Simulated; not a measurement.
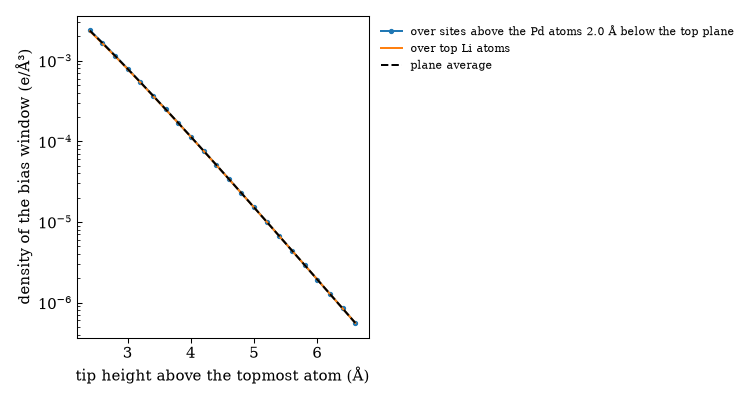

Approach curves over LiPd(001) (P-6m2 bulk, 6 atomic planes (those closer than 0.6 Å count as one), 10 Å, Li-terminated) at a sample bias of +0.50 V.

Tersoff–Hamann simulation (s-wave tip); biases are sample biases. Bias windows are sharp sums over the levels of the k mesh.

Method: DFT PBE, scalar-relativistic, plane waves, PAW. Cutoff 420 eV, 30 × 30 k-points, Gaussian smearing 0.1 eV, dipole correction. The slab is a cut without reconstruction beyond its cell, at the source's lattice constants, with its lower half held fixed and the rest relaxed. No spin polarisation. The run couldn't confirm all of its levels under its output density. The run warns that the functional's potential is rough in the thin density of the vacuum, where the tip is; weak contrasts and barriers may feel it.

Input file:

```yaml
crystal:
  lattice:
    - [2.76699901, 0.0, 0.0]
    - [-1.3834995, 2.39629143, 0.0]
    - [0.0, 0.0, 30.3725002628]
  atoms:
    - { symbol: Pd, position: [0.0, 0.0, 0.3292452025] }
    - { symbol: Li, position: [0.6666666657, 0.3333333331, 0.3975471252] }
    - { symbol: Pd, position: [0.0, 0.0, 0.4658490386] }
    - { symbol: Li, position: [0.6666666657, 0.3333333331, 0.534676511] }
    - { symbol: Pd, position: [0.0, 0.0, 0.6047128547] }
    - { symbol: Li, position: [0.6666666657, 0.3333333331, 0.6702954537] }
basis:
  ecutwfc: 420.0
  fft_grid_basis: typed
kpoints:
  mp_grid: { grid: [30, 30, 1] }
hamiltonian:
  xc: pbe
  pseudopotentials: { kind: paw }
scf:
  occupations: { method: gaussian, width: 0.1 }
output:
  forces: true
  eigenvalues: true
  band_densities:
    - { e_range: [-2.0, -1.0] }
    - { e_range: [-1.0, -0.5] }
    - { e_range: [-0.5, -0.25] }
    - { e_range: [-0.25, 0.0] }
    - { e_range: [0.0, 0.25] }
    - { e_range: [0.25, 0.5] }
    - { e_range: [0.5, 1.0] }
    - { e_range: [1.0, 1.5] }
  band_residual_tolerance: 1.0e-05
  write_potential: true
  elf: true
  write_density: true
  volumetric_format: npy
efield:
  axis: 3
  dipole_correction: true
  ramp_width: 0.04
checkpoint:
  read: start.run
  write: ck
  compress: false
  write_wavefunctions: false
  write_every: 100000
```

Command:

```sh
dft run input.yaml --threads 1 --pin off --max-ram 2211MiB --backend cpu --events-out ev --progress --plain --runs-dir out
```

This last single point, started from the relaxation's saved density, took 2.5 min on 1 thread of Arm Neoverse V1 (shared host), peak memory 0.71 GiB.

How fast does the current decay, and what apparent barrier height does that imply?

Answer. Near 4 Å the plane average falls as exp(−1.98 z/Å), a factor of 7.3 per ångström, which gives an apparent barrier of 3.7 eV (0.952 eV Å² times the slope squared). The vacuum level lies 3.69 eV above zero bias. The upper edge of the window lies 3.19 eV under it. The apparent barrier is above 3.19 eV. At 4 Å the 0.25 eV of states nearest the upper edge carry 47 % of the density.
